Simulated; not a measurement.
## EuAl2Si2: single-point calculation

- system: EuAl2Si2 (P-3m1, 5 atoms in the cell)
- method: DFT PBEsol, scalar-relativistic, plane waves, PAW, spin-polarised

The structure derives from an entry of the Crystallography Open Database. Figures and captions count atoms from 1; the log counts them from 0 in places.

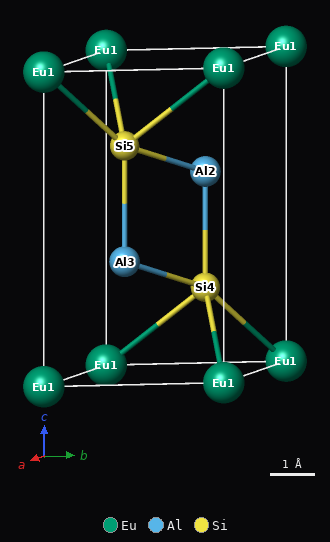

Figure 1. The structure as given in the input (ball-and-stick view of the cell of the calculation, seen slightly off an axis; atoms are numbered from 1 in the order of the input). An atom can appear more than once, as a periodic image. Near neighbours in the periodic cell (some may lie outside the picture): Eu has 6 Si at 3.08 Å; Al has 4 Si at 2.55 to 2.68 Å; Si has 4 Al at 2.55 to 2.68 Å and 3 Eu at 3.08 Å.

### Input
```yaml
crystal:
  lattice:
    - [4.19488981, 0.0, 0.0]
    - [-2.0974449, 3.63288114, 0.0]
    - [0.0, 0.0, 7.28311698]
  atoms:
    - { symbol: Eu, position: [0.0, 0.0, 0.0], spin: 7.0 }
    - { symbol: Al, position: [0.3333333333, 0.6666666667, 0.6298] }
    - { symbol: Al, position: [0.6666666667, 0.3333333333, 0.3702] }
    - { symbol: Si, position: [0.3333333333, 0.6666666667, 0.2617] }
    - { symbol: Si, position: [0.6666666667, 0.3333333333, 0.7383] }
basis:
  ecutwfc: 420
kpoints:
  mp_grid: { grid: [6, 6, 4] }
hamiltonian:
  xc: pbesol
scf:
  occupations: { method: gaussian, width: 0.1 }
  lower_state_search: "off"
output:
  forces: true
  stress: true
  eigenvalues: true
  populations: true
  hubbard: { sites: [{ species: Eu, l: f }] }
magnetization:
  spin_polarized: true
```

Launch command:
```bash
dft run input.yaml --threads 8 --pin off --max-ram 14336MiB --backend cpu --events-out ev --progress --plain --runs-dir out
```

### The program's output
```
Eu: projections on atomic orbitals take those of the free atom [Kr 4d10] 4f7 5s2 5p6 5d0 6s2, of charge +0.00 (hamiltonian.pseudopotentials.projection_atoms); the dataset's partial waves leave at most 1.0e-3 of an orbital's norm unspanned inside its sphere
Engine: dft, x86_64-unknown-linux-gnu
Pseudopotentials: kind: paw
Pseudopotential: Eu, paw, valence charge 17, recommended cutoff 420 eV (normal), Eu.paw
Pseudopotential: Al, paw, valence charge 3, recommended cutoff 420 eV (normal), Al.paw
Pseudopotential: Si, paw, valence charge 4, recommended cutoff 420 eV (normal), Si.paw
Functional definition: PBEsol
  exchange = pbesol_x
  correlation = pbesol_c
Crystal: 5 atoms, lattice volume = 110.991 Å³
Basis set: ecut = 420 eV, 2083 PW (Γ), exchange–correlation on 60×60×100 points (8 copies of the dense FFT grid, shifted against one another)
Bands: 24, of which v1, the nominal top of the filled ones, is band 16 counted from 1 (15 counted from 0)
Symmetry: 12 space group operations
Space group: P-3m1 (ITA 164), of the structure as read, at distance tolerance 4.8e-5 Å
Magnetic group: BNS 164.85 (UNI 1315), of the structure as read, at distance tolerance 4.8e-5 Å
k-points: 24 of 144
Non-local potential: Eu, projectors of the file, l = 0: 3, l = 1: 2, l = 2: 2, l = 3: 3
Non-local potential: Al, projectors of the file, l = 0: 2, l = 1: 2, l = 2: 1
Non-local potential: Si, projectors of the file, l = 0: 2, l = 1: 2, l = 2: 2
PAW form: soft (Blöchl's): semilocal exchange-correlation on the pseudo side does not see the compensation charge
PAW frozen core: Eu, regenerated for the run's functional, and the local potential with it (the file was generated under x = pbe(κ = 0.804, μ = 0.2195149727645171), c = pbe(β = 0.06672455060314922))
PAW frozen core: Al, regenerated for the run's functional, and the local potential with it (the file was generated under x = pbe(κ = 0.804, μ = 0.2195149727645171), c = pbe(β = 0.06672455060314922))
PAW frozen core: Si, regenerated for the run's functional, and the local potential with it (the file was generated under x = pbe(κ = 0.804, μ = 0.2195149727645171), c = pbe(β = 0.06672455060314922))
PAW one-centre angular grid: Eu, 590 points (default); XC on 64 Gauss nodes
PAW one-centre angular grid: Al, 110 points (default); XC on 64 Gauss nodes
PAW one-centre angular grid: Si, 110 points (default); XC on 64 Gauss nodes
Initial density: superposition of atomic densities (chi_scale 0.1, normalization cell)
Starting moments: Σ|m| = 7 μB on 1 of 5 sites
Initial wavefunctions: pseudopotential atomic-orbital guess
Functional: x = pbesol(κ = 0.804, μ = 0.12345679012345678), c = pbesol(β = 0.046)
SCF iter   1: F=—  HF=-10956.627183 eV  |F-HF|=—  |Δ(HF+E_count)|=         —  Δρ=1.90e-1 (↑1.90e-1 ↓1.46e-1)  dr2=4.13e0  dr2_m=2.83e1  M=7.082 μB ∫|m|=7.474 μB  β_m=1.00  ethr=3.10e-3  ⟨swp⟩=6.3  Hψ=6082  notcnv=0
preconditioner: auto → Kerker (q_TF=auto, 2.206 Å⁻¹)  [metal: Δε(μ)=0.058 eV  Ē_g=6.964 eV  σ=0.100 eV  W_gap=0.30  n_scr=22 (ndim 8)  ℏωp=18.0 eV  f_vac=0.000  D(μ)=0.86/eV (n_scr^D=2)]
spin=Collinear: Kerker preconditioning applied to the charge; magnetization (m = ρ↑ − ρ↓) channel mixes plain (no charge-response kernel on spin).
SCF iter   2: F=—  HF=-10949.491067 eV  |F-HF|=—  |Δ(HF+E_count)|=    7.14e0  Δρ=1.89e-2 (↑1.34e-2 ↓1.89e-2)  dr2=1.03e0  dr2_m=1.19e-1  M=6.879 μB ∫|m|=7.118 μB  β_m=0.30  ethr=3.10e-3  ⟨swp⟩=3.5  Hψ=3313  notcnv=0  defer=63
SCF iter   3: F=—  HF=-10953.997159 eV  |F-HF|=—  |Δ(HF+E_count)|=    4.51e0  Δρ=2.82e-2 (↑2.82e-2 ↓1.05e-2)  dr2=1.21e0  dr2_m=2.59e-1  M=7.009 μB ∫|m|=7.253 μB  β_m=1.00  ethr=3.10e-3  ⟨swp⟩=2.5  Hψ=2176  notcnv=0  defer=60
SCF iter   4: F=—  HF=-10955.268798 eV  |F-HF|=—  |Δ(HF+E_count)|=    1.27e0  Δρ=8.38e-2 (↑8.38e-2 ↓3.30e-3)  dr2=8.29e0  dr2_m=1.77e0  M=6.379 μB ∫|m|=6.470 μB  β_m=0.30  ethr=3.10e-3  ⟨swp⟩=3.9  Hψ=3199  notcnv=0  defer=99
SCF iter   5: F=—  HF=-10956.972373 eV  |F-HF|=—  |Δ(HF+E_count)|=    1.70e0  Δρ=8.90e-3 (↑8.90e-3 ↓6.42e-3)  dr2=2.89e-2  dr2_m=5.63e-2  M=6.915 μB ∫|m|=7.113 μB  β_m=1.00  ethr=3.10e-3  ⟨swp⟩=3.2  Hψ=2557  notcnv=0  defer=72
SCF iter   6: F=—  HF=-10957.616956 eV  |F-HF|=—  |Δ(HF+E_count)|=   6.45e-1  Δρ=2.18e-2 (↑2.18e-2 ↓2.40e-3)  dr2=6.60e-1  dr2_m=1.02e-1  M=7.001 μB ∫|m|=7.231 μB  β_m=1.00  ethr=9.33e-5  ⟨swp⟩=3.3  Hψ=2533  notcnv=0  defer=62
SCF iter   7: F=—  HF=-10958.027972 eV  |F-HF|=—  |Δ(HF+E_count)|=   4.11e-1  Δρ=1.40e-2 (↑1.40e-2 ↓2.80e-3)  dr2=2.98e-1  dr2_m=3.89e-2  M=6.964 μB ∫|m|=7.178 μB  β_m=1.00  ethr=9.33e-5  ⟨swp⟩=3.0  Hψ=2653  notcnv=0  defer=69
SCF iter   8: F=—  HF=-10958.175916 eV  |F-HF|=—  |Δ(HF+E_count)|=   1.48e-1  Δρ=7.28e-3 (↑7.28e-3 ↓1.87e-3)  dr2=8.66e-2  dr2_m=1.05e-2  M=6.935 μB ∫|m|=7.136 μB  β_m=1.00  ethr=9.33e-5  ⟨swp⟩=2.5  Hψ=2275  notcnv=0  defer=74
SCF iter   9: F=—  HF=-10958.229008 eV  |F-HF|=—  |Δ(HF+E_count)|=   5.31e-2  Δρ=8.95e-4 (↑7.52e-4 ↓8.95e-4)  dr2=1.15e-3  dr2_m=5.37e-4  M=6.902 μB ∫|m|=7.091 μB  β_m=0.30  ethr=9.33e-5  ⟨swp⟩=2.4  Hψ=1878  notcnv=0  defer=84
Mixer restart at iter 9: flushing history
spin-set hold released at iteration 9 (site moments contracting): the magnetisation degrees of freedom join the quasi-Newton model from the next iteration; the mixer history was flushed
SCF iter  10: F=—  HF=-10958.248980 eV  |F-HF|=—  |Δ(HF+E_count)|=   2.00e-2  Δρ=7.59e-4 (↑7.40e-4 ↓7.59e-4)  dr2=2.16e-4  dr2_m=5.47e-4  M=6.900 μB ∫|m|=7.089 μB  β_m=0.60  ethr=3.71e-6  ⟨swp⟩=2.1  Hψ=1911  notcnv=0  defer=87
SCF iter  11: F=—  HF=-10958.270000 eV  |F-HF|=—  |Δ(HF+E_count)|=   2.10e-2  Δρ=2.54e-3 (↑2.54e-3 ↓3.19e-4)  dr2=9.48e-3  dr2_m=1.35e-3  M=6.917 μB ∫|m|=7.112 μB  β_m=0.42  ethr=6.96e-7  ⟨swp⟩=2.6  Hψ=1969  notcnv=0  defer=87
SCF iter  12: F=—  HF=-10958.269403 eV  |F-HF|=—  |Δ(HF+E_count)|=   5.97e-4  Δρ=1.28e-3 (↑1.28e-3 ↓2.45e-4)  dr2=1.19e-3  dr2_m=5.76e-4  M=6.896 μB ∫|m|=7.085 μB  β_m=0.68  ethr=6.96e-7  ⟨swp⟩=2.2  Hψ=2047  notcnv=0  defer=87
SCF iter  13: F=—  HF=-10958.269439 eV  |F-HF|=—  |Δ(HF+E_count)|=   3.66e-5  Δρ=9.55e-4 (↑9.55e-4 ↓7.63e-5)  dr2=9.00e-4  dr2_m=2.63e-4  M=6.897 μB ∫|m|=7.086 μB  β_m=0.84  ethr=6.96e-7  ⟨swp⟩=1.0  Hψ=1077  notcnv=0  defer=87
SCF iter  14: F=—  HF=-10958.269381 eV  |F-HF|=—  |Δ(HF+E_count)|=   5.83e-5  Δρ=1.21e-5 (↑1.20e-5 ↓1.21e-5)  dr2=1.34e-6  dr2_m=5.26e-8  M=6.902 μB ∫|m|=7.094 μB  β_m=0.92  ethr=6.96e-7  ⟨swp⟩=2.0  Hψ=1325  notcnv=0  defer=87
SCF iter  15: F=—  HF=-10958.269380 eV  |F-HF|=—  |Δ(HF+E_count)|=   1.14e-6  Δρ=5.21e-5 (↑5.21e-5 ↓6.46e-6)  dr2=4.46e-6  dr2_m=6.14e-7  M=6.903 μB ∫|m|=7.094 μB  β_m=0.92  ethr=4.31e-9  ⟨swp⟩=2.2  Hψ=1776  notcnv=0  defer=87
SCF iter  16: F=-10958.269379 eV  HF=-10958.269379 eV  |F-HF|=1.02e-8  |Δ(HF+E_count)|=   2.27e-7  Δρ=4.73e-6 (↑4.73e-6 ↓1.66e-6)  dr2=4.51e-8  dr2_m=4.37e-9  M=6.903 μB ∫|m|=7.094 μB  ethr=3.23e-10  ⟨swp⟩=10.0  Hψ=6597  notcnv=0
SCF 1 converged in 16 iterations: F = -10958.269379 eV  dr2 = 4.51e-8
  greatest PAW one-centre occupation: 1.000 electrons in one spin orbital (limit 2), on the Eu atom at site 0 (counted from 0), in its partial waves of l = 0
```

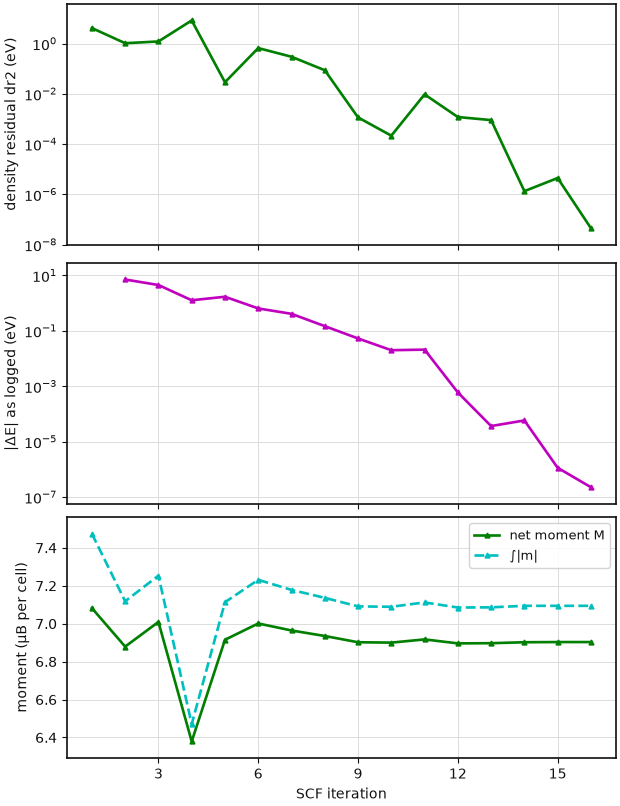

Figure 2. Convergence of the self-consistent field: density residual dr2, size of the energy change and magnetic moment against the SCF iteration. The residual falls unevenly and jumps up by a factor of two or more 4 times on the way down. The net moment goes from 7.1 to 6.9 μB per cell.

```
SCF converged after 16 iterations
Magnetization: 6.9025 μB (18.9513 up, 12.0487 down)
Absolute magnetization: 7.0951 μB (∫|ρ↑−ρ↓|, with the PAW one-centre terms)
Spin contamination: 0.0642 ħ² per cell (⟨S²⟩ above its minimum at these occupations)
Per-site moments (μB) at R_I (Å): [(6.695171596786308, 1.2713103163314647), (-0.0035761309261512107, 1.0508752202984941), (-0.0035761309261513542, 1.0508752202984941), (-0.026697895679011197, 1.0508752202984941), (-0.02669789567901113, 1.0508752202984941)]
Free energy (F): -10958.269379 eV
Harris-Foulkes:  -10958.269379 eV  (|F-HF|=1.02e-8)
Internal energy: -10958.257344 eV  (E = F + TS)
E sigma→0 (E₀):  -10958.263362 eV
Entropy (-TS):   -0.012036 eV (-2.407 meV/atom)
Fermi energy:    7.850931 eV
--- Per-component energies (eV) ---
  E_band       = -17.941510
  E_kinetic    = 477.852503
  E_local      = -2702.765796  (includes V_loc(G=0)·N_el)
  E_nonlocal   = 540.103526
  E_hartree    = 1125.655499
  E_xc         = -364.425822
  E_vxc        = -354.776272  (∫ρ·V_xc dr)
  E_paw        = -8190.017760  (= ΣΔE_a)
  E_vpaw       = -229.672749  (= ΣTr[D̂ρ^β])
  E_aug_tail   = 0.000008  (compensation charges beyond the density's cutoff)
  E_ewald      = -1845.347733
  E_core_change = 0.688230  (= ΣΔE_core)
  E_smearing   = -0.012036  (= −TS)
  E_closure    = 0.000000  (closes the sum)
  Σ components = -10958.269379   (vs F -10958.269379, Δ=0.00e0)
--- Forces (eV/Å), atoms counted from 1 ---
  atom   1  Eu    -0.00000000     0.00000000     0.00000000
  atom   2  Al     0.00000000    -0.00000000    -0.01193460
  atom   3  Al     0.00000000     0.00000000     0.01193460
  atom   4  Si    -0.00000000     0.00000000     0.36290882
  atom   5  Si     0.00000000    -0.00000000    -0.36290882
  max |Σ_I F_I| component: 5.55e-17 eV/Å
--- Stress (GPa, compression-positive) ---
       -3.172867      -0.000000      -0.000000
       -0.000000      -3.172867       0.000000
       -0.000000      -0.000000      -6.886744
  P = ⅓ Tr σ = -4.4108 GPa (-44.108 kbar)
--- Band table (eV; the first three rows and the last of 48) ---
  k-point 0 ↑: bands = ["-33.2839", "-12.1088", "-11.9469", "-11.9469", "-2.4170", "-0.2946", "2.7004", "6.4158", "6.4158", "7.1605", "7.2411", "7.2411", "7.4628", "7.5577", "7.5577", "7.6572", "8.0523", "8.4131", "8.4584", "8.4584", "8.9245", "9.3817", "9.3817", "10.0505"]
  k-point 1 ↑: bands = ["-33.2839", "-12.1092", "-11.9469", "-11.9469", "-2.2918", "-0.6500", "3.3344", "6.4553", "6.5241", "6.5241", "7.1902", "7.1902", "7.4206", "7.5622", "7.5622", "7.6394", "7.6572", "8.0221", "8.0221", "8.2509", "9.3932", "9.3932", "9.7328", "10.4174"]
  k-point 2 ↑: bands = ["-33.2839", "-12.1096", "-11.9468", "-11.9468", "-2.1183", "-1.0065", "4.3705", "5.2324", "6.7062", "6.7062", "7.0545", "7.0545", "7.4297", "7.5663", "7.5663", "7.5942", "7.6572", "7.7533", "7.7533", "8.2151", "9.2382", "9.2382", "9.9980", "11.1497"]
  k-point 23 ↓: bands = ["-30.2640", "-9.8789", "-9.8789", "-9.8231", "0.0568", "0.0568", "2.7638", "2.7638", "4.0310", "4.9105", "5.9790", "5.9790", "9.1389", "9.1389", "10.9676", "11.3566", "11.7919", "11.7919", "12.1522", "12.1522", "12.2064", "12.2656", "12.6509", "12.9988"]
--- Löwdin populations: 5 sites ---
  site symbol       q [e]    m [muB]
     0     Eu     16.9118     6.9724
     1     Al      2.7001     0.0138
     2     Al      2.7001     0.0138
     3     Si      4.2803    -0.0553
     4     Si      4.2803    -0.0553
  spilling = 0.004113 (of n_electrons = 31.000000)
--- Occupation matrices: 1 shell (Löwdin-built; ε = 2.00e-2, provisional) ---
  Eu0 f_4F: site group D3d (-3m)
  Eu0 f_4F up     Tr n = 6.7612  λ = 0.943 0.943 0.964 0.974 0.978 0.978 0.981  [2× z(x2-y2) 0.28 Eu(1.00) | 5× z3 0.20 A2u(0.40)]
  Eu0 f_4F dn     Tr n = 0.0333  λ = 0.001 0.003 0.004 0.004 0.007 0.008 0.008  [7× z3 0.14 Eu(0.57)]
  Tr n, λ and their labels are of the run-group-symmetrised matrices; stabiliser: 12 of 24 elements of G0×{1,Θ} (closed), max defect 5.4e-15 at τ = 4.2e-3
```

### File populations.tsv
```
# site	symbol	l	j	q_up	q_dn
# orbitals = lowdin
# n_electrons = 31.000000
# spilling = 0.004113
# projection_atom_Eu: [Kr 4d10] 4f7 5s2 5p6 5d0 6s2
0	Eu	0_5S	-	0.967962	0.972617
0	Eu	0_6S	-	0.195448	0.173827
0	Eu	1_5P	-	2.986527	2.979185
0	Eu	2_5D	-	1.030956	0.810747
0	Eu	3_4F	-	6.761185	0.033318
1	Al	0_3S	-	0.416052	0.411866
1	Al	1_3P	-	0.940898	0.931257
2	Al	0_3S	-	0.416052	0.411866
2	Al	1_3P	-	0.940898	0.931257
3	Si	0_3S	-	0.593310	0.603365
3	Si	1_3P	-	1.519191	1.564417
4	Si	0_3S	-	0.593310	0.603365
4	Si	1_3P	-	1.519191	1.564417
```

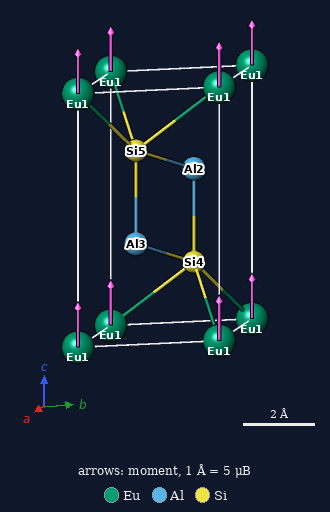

Figure 3. Magnetic moments of the sites as pink arrows (ball-and-stick view of the cell of the calculation, seen slightly off an axis; atoms are numbered from 1 in the order of the input); small moments hardly show. The run is collinear, so the axis drawn is arbitrary. Site moments: Eu1 (6.70 μB). They are counted near the atoms and needn't add up to the moment of the cell.

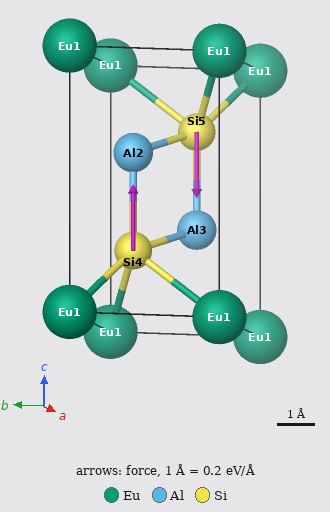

Figure 4. Forces on the atoms as pink arrows (ball-and-stick view of the cell of the calculation, seen at an oblique angle; atoms are numbered from 1 in the order of the input); the smallest are left out. The largest act on Si4, Si5 (0.36 eV/Å). The geometry is not a stationary point of this energy.

### Results in brief

```tsv
quantity	value
outcome	converged
space group (tolerance 0.01 Å)	P-3m1 (164)
electrons treated	31
free energy	−10958.2694 eV
Fermi energy	7.851 eV
gap on the k-point mesh	none (metallic)
net moment of the cell	6.90 μB
integrated absolute moment	7.10 μB
pressure	−4.41 GPa
largest force (length of the vector)	0.363 eV/Å
hardware	8 threads of Intel Xeon (Granite Rapids), 64 GiB of memory available, shared host
wall time	1.5 s (CPU time 7.9 s)
peak memory	0.64 GiB
```

### Notes

The electronic state found may not be the lowest one.
